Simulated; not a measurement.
# V_O (site 2) in Sc2Si2O7 (C2/m): charge-transition levels and formation energies

Aim: at which Fermi levels does V_O (site 2) in Sc2Si2O7 (C2/m) change its charge? The model is a cell of 88 host atoms with 1 O taken out.

Calculated with an electronic-structure code; place-levels on PBEsol runs: charge-transition levels and formation energies with image-charge correction and potential alignment at the atomic sites.

**1. Starting point**

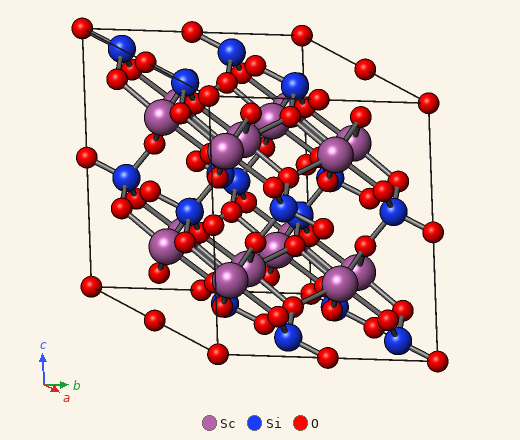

The cell as given, slightly off an axis (scandium purple, silicon blue, oxygen red). Bonds to atoms that aren't drawn are left out. Some periodic images of atoms are drawn too.

The cell holds 87 atoms: 16 Sc, 16 Si and 55 O. Cell: a = 10.679 Å, b = 10.679 Å, c = 9.390 Å, α = 97.6°, β = 97.6°, γ = 105.3°. It derives from Sc2Si2O7 (space group C2/m). Nearest the centre at fractional (0.500, 0.500, 0.250): Si4 at 1.62 Å, Si69 at 1.62 Å, O76 at 2.55 Å, O10 at 2.55 Å, O8 at 2.63 Å, O72 at 2.63 Å, O5 at 2.63 Å, O73 at 2.63 Å.

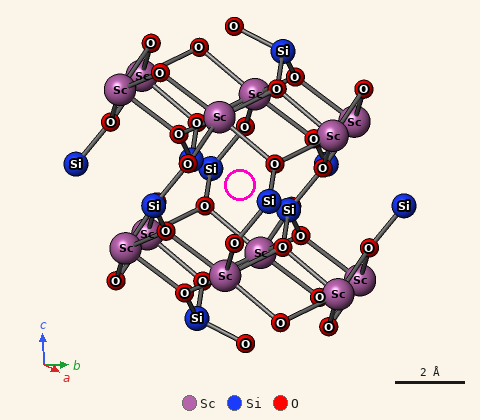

The atoms within 5 Å of the centre. A ring marks the centre wherever it is empty.

Structure file:

```xyz
87
Lattice="6.4794 -8.4892 -0.0015 6.4794 8.4892 -0.0015 -2.0569 0.0000 9.1623" Properties=species:S:1:pos:R:3 pbc="T T T"
Sc    3.2397    1.6168   -0.0007
Sc    3.2397   -1.6168   -0.0007
Si    1.0461    0.0000    1.8655
Si    4.4048    0.0000    2.7142
O     4.1369   -1.3483    3.6095
O     1.3140   -1.3483    0.9702
O     1.3140    1.3483    0.9702
O     4.1369    1.3483    3.6095
O    -0.5142    0.0000    2.2906
O     3.6212    0.0000    1.2753
O     1.8298    0.0000    3.3044
Sc    2.2112    1.6168    4.5804
Sc    2.2112   -1.6168    4.5804
Si    0.0176    0.0000    6.4466
Si    3.3764    0.0000    7.2953
O     3.1085   -1.3483    8.1906
O     0.2855   -1.3483    5.5514
O     0.2855    1.3483    5.5514
O     3.1085    1.3483    8.1906
O    -1.5427    0.0000    6.8717
O     2.5927    0.0000    5.8564
O     0.8013    0.0000    7.8855
Sc    6.4794    5.8614   -0.0015
Sc    6.4794    2.6279   -0.0015
Si    4.2858    4.2446    1.8647
Si    7.6445    4.2446    2.7135
O     7.3766    2.8964    3.6087
O     4.5537    2.8964    0.9695
O     4.5537    5.5929    0.9695
O     7.3766    5.5929    3.6087
O     2.7255    4.2446    2.2898
O     6.8609    4.2446    1.2745
O     5.0695    4.2446    3.3036
Sc    5.4509    5.8614    4.5797
Sc    5.4509    2.6279    4.5797
Si    3.2573    4.2446    6.4459
Si    6.6161    4.2446    7.2946
O     6.3482    2.8964    8.1899
O     3.5252    2.8964    5.5506
O     3.5252    5.5929    5.5506
O     6.3482    5.5929    8.1899
O     1.6970    4.2446    6.8710
O     5.8324    4.2446    5.8557
O     4.0410    4.2446    7.8848
Sc    6.4794   -2.6279   -0.0015
Sc    6.4794   -5.8614   -0.0015
Si    4.2858   -4.2446    1.8647
Si    7.6445   -4.2446    2.7135
O     7.3766   -5.5929    3.6087
O     4.5537   -5.5929    0.9695
O     4.5537   -2.8964    0.9695
O     7.3766   -2.8964    3.6087
O     2.7255   -4.2446    2.2898
O     6.8609   -4.2446    1.2745
O     5.0695   -4.2446    3.3036
Sc    5.4509   -2.6279    4.5797
Sc    5.4509   -5.8614    4.5797
Si    3.2573   -4.2446    6.4459
Si    6.6161   -4.2446    7.2946
O     6.3482   -5.5929    8.1899
O     3.5252   -5.5929    5.5506
O     3.5252   -2.8964    5.5506
O     6.3482   -2.8964    8.1899
O     1.6970   -4.2446    6.8710
O     5.8324   -4.2446    5.8557
O     4.0410   -4.2446    7.8848
Sc    9.7191    1.6168   -0.0022
Sc    9.7191   -1.6168   -0.0022
Si    7.5255    0.0000    1.8640
Si   10.8842    0.0000    2.7127
O    10.6164   -1.3483    3.6080
O     7.7934   -1.3483    0.9687
O     7.7934    1.3483    0.9687
O    10.6164    1.3483    3.6080
O    10.1006    0.0000    1.2738
O     8.3092    0.0000    3.3029
Sc    8.6906    1.6168    4.5789
Sc    8.6906   -1.6168    4.5789
Si    6.4970    0.0000    6.4451
Si    9.8558    0.0000    7.2939
O     9.5879   -1.3483    8.1891
O     6.7649   -1.3483    5.5499
O     6.7649    1.3483    5.5499
O     9.5879    1.3483    8.1891
O     4.9367    0.0000    6.8702
O     9.0721    0.0000    5.8550
O     7.2807    0.0000    7.8841
```

Screening for the image-charge correction: ε∞ = principal values (3.42, 3.63, 3.74), ε0 = principal values (9.15, 10.01, 12.25), computed on the host (DFPT, PBEsol).

The cell's shortest repeat is 9.4 Å.

**2. What was run first**

A transition level is the Fermi level at which two charge states cost the same, so each charge needs its own total energy, at its own relaxed structure.

Random displacements of about 0.08 Å break the site symmetry at the start, so that the relaxation can reach a distorted minimum if there is one. Forces are taken at one point at (¼, ¼, ¼). The cell holds 1 electron more than the neutral one, with a uniform background that keeps it neutral on the whole. The electron count is odd, so at least one spin is unpaired; this run locks the moment at 1 μB.

One state's input; the others differ in charge, spin, start and seed, and in occupations where the table says so.

qm1_M1.relax/input.yaml

```yaml
crystal:
  lattice:
    - [3.23970323, -4.24461095, -0.00073811]
    - [3.23970323, 4.24461095, -0.00073811]
    - [-1.02847496, 0.0, 4.58114321]
  atoms:
    - { symbol: Sc, position: [0.30955155, 0.69044845, 0.0] }
    - { symbol: Sc, position: [0.69044845, 0.30955155, 0.0] }
    - { symbol: Si, position: [0.22609823, 0.22609823, 0.40727972] }
    - { symbol: Si, position: [0.77390177, 0.77390177, 0.59272028] }
    - { symbol: O, position: [0.92239683, 0.60475754, 0.78813992] }
    - { symbol: O, position: [0.39524246, 0.07760317, 0.21186008] }
    - { symbol: O, position: [0.07760317, 0.39524246, 0.21186008] }
    - { symbol: O, position: [0.60475754, 0.92239683, 0.78813992] }
    - { symbol: O, position: [0.0, 0.0, 0.5] }
    - { symbol: O, position: [0.60309076, 0.60309076, 0.27857104] }
    - { symbol: O, position: [0.39690924, 0.39690924, 0.72142896] }
  supercell: [2, 2, 2]
  defects: [{ vacancy: 74 }]
total_charge: -1
basis:
  ecutwfc: 420
  xc_grid: 2
hamiltonian:
  xc: pbesol
kpoints:
  mp_grid: { grid: [1, 1, 1], shift: [0.25, 0.25, 0.25] }
magnetization:
  spin_polarized: true
  initial_magnetization: 1
  spin_locking: { lock_magnetization: hard }
scf:
  occupations: { method: fixed }
  max_iter: 80
output:
  forces: true
  charged_corrections:
    epsilon: [[3.73, 0.0, 0.05], [0.0, 3.63, 0.0], [0.05, 0.0, 3.43]]
    static_epsilon: [[12.14, 0.0, -0.56], [0.0, 10.01, 0.0], [-0.56, 0.0, 9.26]]
relax:
  f_tol: 0.02
  max_steps: 80
  random_displacement: { amplitude: 0.08, seed: 5300 }
checkpoint:
  write: "../qm1_M1.relax.run"
  compress: false
  write_wavefunctions: true
  write_every: 100000
```

Started as:

```sh
> dft run input.yaml --threads 4 --pin off --max-ram 6594MiB --backend cpu --events-out ev --progress --plain --runs-dir out
```

The run of this state that the levels use, under PBEsol:

qm1_M1.point/input.yaml

```yaml
crystal:
  checkpoint: "../qm1_M1.relax.run"
  host: checkpoint
total_charge: -1
basis:
  ecutwfc: 420
  xc_grid: 2
hamiltonian:
  xc: pbesol
kpoints:
  mp_grid: { grid: [1, 1, 1], shift: [0.25, 0.25, 0.25] }
magnetization:
  spin_polarized: true
  initial_magnetization: 1
  spin_locking: { lock_magnetization: hard }
scf:
  occupations: { method: fixed }
  max_iter: 80
output:
  forces: true
  eigenvalues: true
  charged_corrections:
    epsilon: [[3.73, 0.0, 0.05], [0.0, 3.63, 0.0], [0.05, 0.0, 3.43]]
    static_epsilon: [[12.14, 0.0, -0.56], [0.0, 10.01, 0.0], [-0.56, 0.0, 9.26]]
    defect_position: [0.5, 0.5, 0.25]
  eigenstates: { localisation: true }
  populations: true
  efg: {}
checkpoint:
  read: "../qm1_M1.relax.run"
  write: "../qm1_M1.point.run"
  compress: false
  write_wavefunctions: false
  write_every: 100000
```

Relaxations under PBEsol at one point at (¼, ¼, ¼); times on 4 threads of Arm Neoverse V2, shared host:

```tsv
charge	moment (μB)	occupations	outcome	steps	largest displacement against the far atoms (Å)	time
−1	1	fixed	converged	8	0.36	5.4 min
0	0	fixed	converged	8	0.35	2.2 min
+1	1	fixed	converged	7	0.23	4.2 min
+2	0	fixed	converged	9	0.70	2.6 min
```

Single points under PBEsol at one point at (¼, ¼, ¼); times on 4 threads of Arm Neoverse V2, shared host:

```tsv
charge	moment (μB)	occupations	outcome	time
−1	1	fixed	converged	48 s
0	0	fixed	converged	22 s
+1	1	fixed	converged	47 s
+2	0	fixed	converged	23 s
```

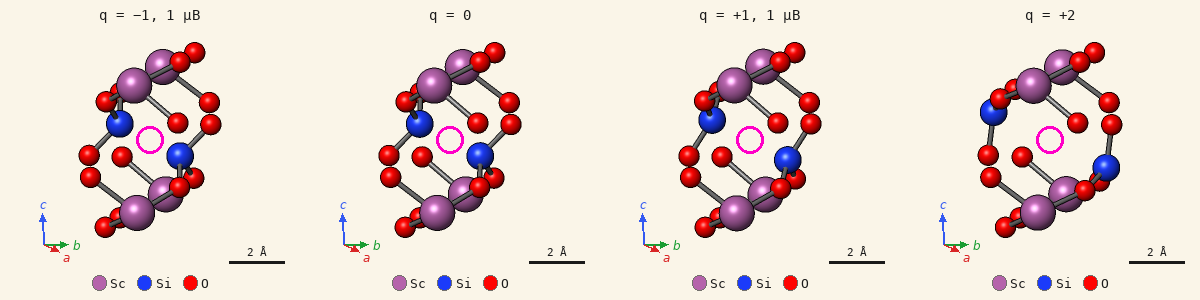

The structures near the centre after relaxation with PBEsol, by charge. A ring marks the centre wherever it is empty.

Distances (Å) from the ideal centre to the nearest atoms after relaxation with PBEsol:

```tsv
charge	moment (μB)	1.	2.	3.	4.	5.	6.
−1	1	Si 1.26	Si 1.26	O 2.36	O 2.36	O 2.45	O 2.45
0	0	Si 1.26	Si 1.27	O 2.36	O 2.37	O 2.45	O 2.45
+1	1	Si 1.58	Si 1.58	O 2.37	O 2.38	O 2.52	O 2.52
+2	0	Si 2.32	Si 2.32	O 2.39	O 2.39	O 2.66	O 2.66
```

**3. Levels against the band edges, PBEsol**

A charged cell interacts with its images and the background, and its potential has another zero than the host's. place-levels removes the first by a point-charge model, screened by the static dielectric constant since the ions have relaxed around the charge, and the second by comparing potentials at atoms far from the defect.

The host is a run of the defect-free crystal in the same cutoffs, grids and k-points, so that basis and sampling errors cancel in part in the differences. The host is run in a cell of 11 atoms on a matching mesh. Its band edges are searched through the zone by a band path, so the gap is smaller than, or equal to, that on the mesh. Chemical potentials are energies per atom of O (O2 molecule), run with the same functional and cutoff.

levels.point.yaml

```yaml
host:
  run: host.point.run
states: [qm1_M1.point.run, q0.point.run, qp1_M1.point.run, qp2.point.run]
geometry_from:
  qm1_M1.point.run: qm1_M1.relax.run
  q0.point.run: q0.relax.run
  qp1_M1.point.run: qp1_M1.relax.run
  qp2.point.run: qp2.relax.run
  host.point.run: host.relax.run
chemical_potentials:
  O:
    energy: -558.282649
    dataset: "<sha256 of the dataset>"
```

Started as:

```sh
> dft place-levels levels.point.yaml -- --threads 4 --pin off --max-ram 6594MiB
```

Numbers of over 12 decimals in the logs are rounded to 6 here.

Output:

```text
[... repeated set-up lines and file paths are left out, and long positions are rounded to six places ...]
(+2/+1) 4.347 eV above the valence edge, 0.081 eV under the conduction edge; not on the lower envelope
(+1/0) 1.107 eV above the valence edge, 3.321 eV under the conduction edge; not on the lower envelope
(0/-1) 4.428 eV above the valence edge (+4.707 eV without the band-filling correction), 0.000 eV under the conduction edge
(+2/0) 2.727 eV above the valence edge, 1.701 eV under the conduction edge: charges between them are lowest nowhere
formation energy of charge +2: -0.227 eV with the Fermi level at the valence edge
formation energy of charge +1: +4.120 eV with the Fermi level at the valence edge
formation energy of charge 0: +5.227 eV with the Fermi level at the valence edge
formation energy of charge -1: +9.655 eV with the Fermi level at the valence edge
  edges by pbesol, gap 4.428 eV; the host is sampled to repeats of 15.13 Å
  the defect's cells are sampled to repeats of 15.13 Å, like sampling
  charge +2: -74729.6366 eV with its correction of +0.454 eV, at epsilon [[12.14, 0, -0.56], [0, 10.01, 0], [-0.56, 0, 9.26]], aligned at sites: -0.1677 eV, mean over 51 atomic sites at or beyond 4.70 Å from the defect at [0.5000, 0.5000, 0.2500], with [...]
  charge +1: -74719.1544 eV with its correction of +0.077 eV, at epsilon [[12.14, 0, -0.56], [0, 10.01, 0], [-0.56, 0, 9.26]], aligned at sites: -0.1202 eV, mean over 51 atomic sites at or beyond 4.70 Å from the defect at [0.5000, 0.5000, 0.2500], with [...]
  charge 0: +0.000 eV for its dipole among its images, +0.000 omitted
  charge -1: -74701.0701 eV with its correction of +0.201 eV, at epsilon [[12.14, 0, -0.56], [0, 10.01, 0], [-0.56, 0, 9.26]], aligned at sites: -0.0032 eV, mean over 51 atomic sites at or beyond 4.70 Å from the defect at [0.5000, 0.5000, 0.2500], with [...]
  of states[3] (qp2.point.run): how wide its charge is, is not read beside other atoms or cores, and a band state would take no correction. [...]
  of states[2] (qp1_M1.point.run): how wide its charge is, is not read beside other atoms or cores, and a band state would take no correction. [...]
  of states[1] (q0.point.run): its displacements don't fall off away from the defect: farther atoms stand 0.018 Å off the host's places. [...]
  of states[0] (qm1_M1.point.run): how wide its charge is, is not read beside other atoms or cores, and a band state would take no correction. [...]
```

The job ended after 0.25 s (4 threads of Arm Neoverse V2, shared host).

Levels between the charges placed, in eV above the valence top:

```tsv
	gap (eV)	(+2/+1)	(+1/0)	(0/−1)
PBEsol	4.43	4.35	1.11	4.43
```

Corrections by state:

```tsv
charge	moment (μB)	image terms and alignment (eV)	band filling (eV)	ε used	over the lowest of its charge, as the program ranks them, band filling apart (eV)
+2	0.0	0.454	-	principal values (9.15, 10.01, 12.25)	0.000
+1	1.0	0.077	-	principal values (9.15, 10.01, 12.25)	0.000
0	0.0	0.000	-	-	0.000
−1	1.0	0.201	-0.280	principal values (9.15, 10.01, 12.25)	0.000
```

From the program's caveats on the states, each cut to its opening words:

- charge +2, +1 (1 μB), −1 (1 μB): how wide its charge is, is not read beside other atoms or cores, and a band state would take no correction
- charge +2: the far atoms show a dipole or second moment of the defect's charge, for which the correction takes or leaves out 0.125 eV: further moments aren't read, and [...]
- charge +1 (1 μB), −1 (1 μB): its displacements don't fall off away from the defect: farther atoms stand 0.021 Å off the host's places
- charge 0: its displacements don't fall off away from the defect: farther atoms stand 0.018 Å off the host's places
- charge −1 (1 μB): a band-filling correction moves a carrier to the host's band edge, which changes its energy by -0.280 eV
- charge −1 (1 μB): its alignment with the host at atomic sites is doubtful: the mean over the far sites moves by -0.0525 eV from their farther parts to their nearer, more than [...]

Chemical potentials of the elements' reference phases, run alike. Formation energy by charge state (elemental references; gap 4.43 eV):

```tsv
charge	at valence top (eV)	at conduction bottom (eV)	correction included (eV)
+2	-0.23	8.63	0.45
+1	4.12	8.55	0.08
0	5.23	5.23	0.00
−1	9.65	5.23	-0.08
```

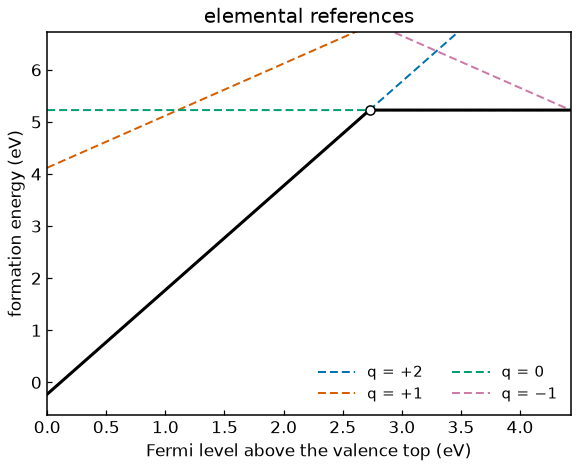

Formation energy against Fermi level; the thick line follows the lowest charge state and circles mark the transition levels.

Transition levels lie at 2.73 eV (+2/0) above the valence top. The step +2/0 skips a computed charge state: negative-U behaviour.

**4. Another choice**

In this try the input is made faulty on purpose, to show what that does.

A choice is tested by changing it alone.

levels.try1.yaml is levels.point.yaml with these lines changed:

```diff
+epsilon:
+  - [3.73, 0.0, 0.05]
+  - [0.0, 3.63, 0.0]
+  - [0.05, 0.0, 3.43]
+static_epsilon:
+  - [3.73, 0.0, 0.05]
+  - [0.0, 3.63, 0.0]
+  - [0.05, 0.0, 3.43]
```

Started as:

```sh
> dft place-levels levels.try1.yaml -- --threads 4 --pin off --max-ram 6594MiB
```

Output:

```text
[...]
formation energy of charge +2: +0.760 eV with the Fermi level at the valence edge
formation energy of charge +1: +4.366 eV with the Fermi level at the valence edge
formation energy of charge 0: +5.227 eV with the Fermi level at the valence edge
formation energy of charge -1: +9.655 eV with the Fermi level at the valence edge
  edges by pbesol, gap 4.428 eV; the host is sampled to repeats of 15.13 Å
[... the lines on each state left out ...]
```

It took 0.22 s on 4 threads of Arm Neoverse V2, shared host.

The change: the electronic dielectric constant for relaxed ions.

Levels in eV above the valence top; the changed ones are not the defect's:

```tsv
	gap (eV)	(+2/+1)	(+1/0)	(0/−1)
changed	4.43	3.61	0.86	4.43
as set up	4.43	4.35	1.11	4.43
```

The largest shift is 0.74 eV, band-filling terms included.

**5. Results**

| Item | Value |
| --- | --- |
| gap of the host | 4.43 eV (PBEsol) |
| level (plus 2/plus 1) | 4.35 eV above the valence top, not a change between lowest states |
| level (plus 1/0) | 1.11 eV above the valence top, not a change between lowest states |
| level (0/minus 1) | 4.43 eV above the valence top, at the conduction bottom (4.71 eV above the valence top without the band-filling term) |
| level (plus 2/0) | 2.73 eV above the valence top |
| lowest of the charges placed, just above the valence top (0.02 eV) | +2 |
| lowest of the charges placed, just below the conduction bottom (0.02 eV) | 0 |
| lowest formation energy at mid-gap of the charges run, elemental references | 4.20 eV |

In words: Of the charges placed (−1, 0, +1 and +2), the lowest changes at 2.73 eV (+2/0) above the valence top, in a gap of 4.43 eV. (+2/0) passes over charge +1, which lies 1.62 eV above the two there; a lower structure or spin state of it, if missed, would change that. Charges above +2 were not placed, so these runs say nothing of levels that involve them. States placed: +2 at 0 μB; +1 at 1 μB; 0 at 0 μB; −1 at 1 μB. Other spin states or structures, where not listed, weren't placed. The program finds carriers beyond a band edge of the host and adds a band-filling term at charge −1 (-0.28 eV); steps to such a charge show no bound level, and a defect level inside a band would be read the same way. The program doubts the alignment of potentials for at least one state, a sign that the cell is small. Keep in mind: one k-point off the zone centre stands for the whole zone; PBEsol makes the gap too small and tends to spread out bound carriers; where a gas molecule sets a chemical potential or the host's formation energy, its binding is uncorrected.

[Logs are printed without paths, hosts, clocks, repeated set-up lines and the standing remarks that a program may print on its own settings, such as how far it seeks lower states.]

[Hosts, paths, dates, database ids (printed as entryN), source tags and the programs' standing remarks are cut or masked in the printed files.]

[Where a table of states has a column of steps, it counts the stored structures, which are thinned; the runs took as many ionic steps or more.]

[A defect's name tells the site on which it was built; relaxed atoms can leave that site.]

[For some hosts the program warned that the k-mesh of the response run may be too coarse for force constants and the static dielectric constant; such warnings are not shown here.]
